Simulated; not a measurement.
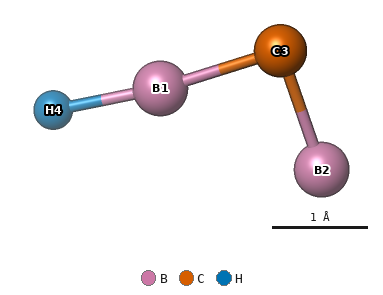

**Figure 1.** The input geometry (ball-and-stick view, seen at a tilt; atoms are numbered from 1 in the order of the input).

**Geometry relaxation, with input and output: CHB$_{2}$**

CHB$_{2}$, multiplicity 2, computed with UKS PBE0-D4/def2-TZVP.

Figures and captions count atoms from 1; the log counts them from 0 in places.

### The input
```yaml
crystal:
  periodic: [false, false, false]
  atoms:
    - {symbol: B, position_ang: [-0.149099, 0.149340, -0.462013]}
    - {symbol: B, position_ang: [0.177854, -0.380646, 1.334228]}
    - {symbol: C, position_ang: [1.003776, -0.255980, 0.213133]}
    - {symbol: H, position_ang: [-1.065658, 0.509188, -1.144303]}
basis:
  gaussian: {orbitals: def2-TZVP}
magnetization: {spin_polarized: true, initial_magnetization: 1}
hamiltonian: {xc: pbe0, dispersion: d4}
relax: {f_tol: 0.005, max_steps: 200}
```

Run as:
```bash
dft run in.yaml --threads 2 --pin off --events-out ev --progress --plain --max-ram 4352MiB
```

### The program's output
```
Functional definition: PBE0
  name "PBE0"
  cite "Adamo & Barone, J. Chem. Phys. 110, 6158 (1999) doi:10.1063/1.478522"
  cite "Perdew, Burke & Ernzerhof, Phys. Rev. Lett. 77, 3865 (1996) doi:10.1103/PhysRevLett.77.3865"
  parent pbe
  parameter a = 0.25
  parameter kappa = 0.804
  parameter beta = 0.06672455060314922
  exchange = (1 - a)*pbe_x(kappa = kappa, mu = beta*pi^2/3) + a*exact_x
  correlation = pbe_c(beta = beta)
562 factors; their error is unknown
mean field evaluation 1: about -2390.8001 eV, gradient 3.8e1 eV
mean field evaluation 2: about -2371.3750 eV, gradient 6.2e1 eV
mean field evaluation 4: about -2398.1066 eV, gradient 3.6e0 eV
mean field evaluation 8: about -2398.1927 eV, gradient 1.5e-1 eV
mean field evaluation 16: about -2398.1930 eV, gradient 4.2e-4 eV
mean field -2398.19300158 eV, -88.1319672544 hartree, gradient 3.9e-5 eV, S^2 0.760850; 0 other end points of the search recorded, 0 dependent functions left out
the calculation of the forces begins
reference -2398.19302995 eV, -88.1319682970 hartree; 9, 8 occupied and 90, 91 virtual orbitals, 562 factors
relax step   1: F+E_penalty+E_count = -2398.23782283 eV  Δ(F+E_penalty+E_count) = +0.000e0 eV  max|allowed force component| = 1.225e0 eV/Å  Δτ_max = 0.0000 Å  (35 SCF iters, accepted)
these checks for a lower state are left out or cut short: starts, cluster_reference, orbital_swaps, neighbouring_geometries, increment
562 factors; their error is unknown
mean field -2398.21419219 eV, -88.1327459951 hartree, gradient 2.5e-5 eV, S^2 0.760678; 0 other end points of the search recorded, 0 dependent functions left out
the calculation of the forces begins
reference -2398.21422057 eV, -88.1327470381 hartree; 9, 8 occupied and 90, 91 virtual orbitals, 562 factors
relax step   2: F+E_penalty+E_count = -2398.25897665 eV  Δ(F+E_penalty+E_count) = -2.115e-2 eV  max|allowed force component| = 4.964e-1 eV/Å  Δτ_max = 0.0154 Å  (39 SCF iters, accepted)
these checks for a lower state are left out or cut short: starts, cluster_reference, orbital_swaps, neighbouring_geometries, increment
562 factors; their error is unknown
mean field evaluation 32: about -2398.2175 eV, gradient 3.4e-5 eV
mean field -2398.21746150 eV, -88.1328661401 hartree, gradient 2.4e-5 eV, S^2 0.760577; 0 other end points of the search recorded, 0 dependent functions left out
the calculation of the forces begins
reference -2398.21748990 eV, -88.1328671836 hartree; 9, 8 occupied and 90, 91 virtual orbitals, 562 factors
relax step   3: F+E_penalty+E_count = -2398.26223904 eV  Δ(F+E_penalty+E_count) = -3.262e-3 eV  max|allowed force component| = 4.770e-2 eV/Å  Δτ_max = 0.0084 Å  (40 SCF iters, accepted)
these checks for a lower state are left out or cut short: starts, cluster_reference, orbital_swaps, neighbouring_geometries, increment
562 factors; their error is unknown
mean field -2398.21768243 eV, -88.1328742590 hartree, gradient 2.3e-5 eV, S^2 0.760633; 0 other end points of the search recorded, 0 dependent functions left out
the calculation of the forces begins
reference -2398.21771085 eV, -88.1328753032 hartree; 9, 8 occupied and 90, 91 virtual orbitals, 562 factors
relax step   4: F+E_penalty+E_count = -2398.26250658 eV  Δ(F+E_penalty+E_count) = -2.675e-4 eV  max|allowed force component| = 7.173e-3 eV/Å  Δτ_max = 0.0053 Å  (40 SCF iters, accepted)
these checks for a lower state are left out or cut short: starts, cluster_reference, orbital_swaps, neighbouring_geometries, increment
562 factors; their error is unknown
mean field -2398.21768987 eV, -88.1328745323 hartree, gradient 2.4e-5 eV, S^2 0.760639; 0 other end points of the search recorded, 0 dependent functions left out
the calculation of the forces begins
reference -2398.21771829 eV, -88.1328755767 hartree; 9, 8 occupied and 90, 91 virtual orbitals, 562 factors
relax step   5: F+E_penalty+E_count = -2398.26252408 eV  Δ(F+E_penalty+E_count) = -1.750e-5 eV  max|allowed force component| = 1.556e-3 eV/Å  Δτ_max = 0.0025 Å  (31 SCF iters, accepted)
562 factors; their error is unknown
mean field evaluation 64: about -2398.2177 eV, gradient 1.0e-3 eV
```

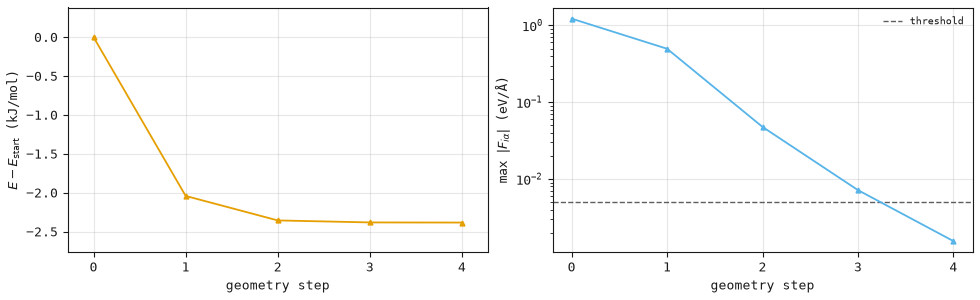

**Figure 2.** Progress of the relaxation, step by step (the first geometry is step 0 here and step 1 in the log).

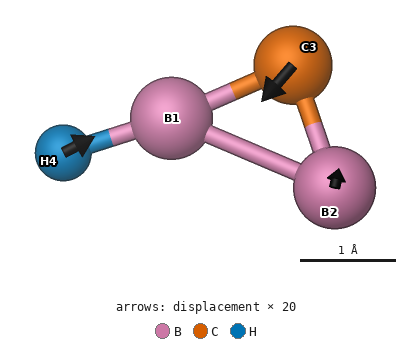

**Figure 3.** The starting structure with the displacements as black arrows, magnified 20 times (ball-and-stick view, seen at a tilt). The two geometries are laid on each other by the best rigid fit. C3 moves most after the best rigid fit: 0.026 Å. By element the largest moves are C 0.026 Å, H 0.019 Å, B 0.011 Å. Among the contacts that change: B1–H4 1.198 → 1.177 Å, B1–C3 1.396 → 1.375 Å. Over 4 geometry steps the energy falls by 2.38 kJ/mol. The largest force component goes from 1.2 to 0.0016 eV/Å. (Atoms are counted from 1 in the order of the input.)

```
mean field -2398.21768987 eV, -88.1328745323 hartree, gradient 2.7e-5 eV, S^2 0.760639; 1 other end points of the search recorded, 0 dependent functions left out
the calculation of the forces begins
reference -2398.21771829 eV, -88.1328755767 hartree; 9, 8 occupied and 90, 91 virtual orbitals, 562 factors
Total energy: -2398.26255250 eV, -88.1345232038 hartree
Atom 0 at    -0.150231     0.150085    -0.464061 Å, force     0.001403    -0.000151    -0.000495 eV/Å
Atom 1 at     0.187599    -0.381458     1.329829 Å, force    -0.000994    -0.000140     0.001309 eV/Å
Atom 2 at     0.978598    -0.250531     0.211561 Å, force    -0.000355     0.000473    -0.001556 eV/Å
Atom 3 at    -1.049093     0.503805    -1.136284 Å, force    -0.000054    -0.000182     0.000742 eV/Å
Dipole moment:    -0.314288     0.070231    -0.028381 e Å
```

### Trajectory as extended XYZ (Å, eV, eV/Å), 5 frames, from step=1 to step=5
```
4
Properties=species:S:1:pos:R:3:forces:R:3 step=1 energy=-2398.23782
B    -0.1491    0.1493   -0.4620    0.2908  -0.0959   0.1452
B     0.1779   -0.3806    1.3342    0.5303   0.0833  -0.7323
C     1.0038   -0.2560    0.2131   -1.2248   0.1667   0.3033
H    -1.0657    0.5092   -1.1443    0.4037  -0.1541   0.2837
4
Properties=species:S:1:pos:R:3:forces:R:3 step=2 energy=-2398.25898
B    -0.1508    0.1492   -0.4602    0.1723  -0.0485   0.0542
B     0.1806   -0.3793    1.3268    0.2210   0.0255  -0.2696
C     0.9904   -0.2527    0.2108   -0.4964   0.0644   0.1350
H    -1.0533    0.5047   -1.1364    0.1031  -0.0414   0.0804
4
Properties=species:S:1:pos:R:3:forces:R:3 step=3 energy=-2398.26224
B    -0.1505    0.1491   -0.4599    0.0105   0.0102  -0.0477
B     0.1835   -0.3790    1.3237    0.0061  -0.0129   0.0451
C     0.9821   -0.2510    0.2106   -0.0093   0.0023  -0.0016
H    -1.0482    0.5029   -1.1334   -0.0073   0.0004   0.0042
4
Properties=species:S:1:pos:R:3:forces:R:3 step=4 energy=-2398.26251
B    -0.1492    0.1499   -0.4643    0.0001  -0.0008   0.0030
B     0.1859   -0.3807    1.3281    0.0035  -0.0026   0.0072
C     0.9796   -0.2507    0.2116   -0.0037   0.0017  -0.0039
H    -1.0494    0.5034   -1.1344    0.0001   0.0016  -0.0063
4
Properties=species:S:1:pos:R:3:forces:R:3 step=5 energy=-2398.26252
B    -0.1502    0.1501   -0.4641    0.0014  -0.0002  -0.0005
B     0.1876   -0.3815    1.3298   -0.0010  -0.0001   0.0013
C     0.9786   -0.2505    0.2116   -0.0004   0.0005  -0.0016
H    -1.0491    0.5038   -1.1363   -0.0001  -0.0002   0.0007
```

### Summary

| quantity | value |
| --- | --- |
| outcome | converged |
| total energy | −2398.2626 eV |
| mean-field energy | −2398.2177 eV |
| dispersion energy | −0.0448 eV |
| ⟨S²⟩ | 0.761 |
| SCF solution under orbital rotations | stable |
| largest force (length of the vector) at the end | 0.002 eV/Å |
| dipole moment | 1.55 D |
| hardware | 2 threads of Arm Neoverse V1, 23 GiB of memory available, shared host |
| wall time | 8 s (CPU time 15 s) |
| peak memory | 0.15 GiB |
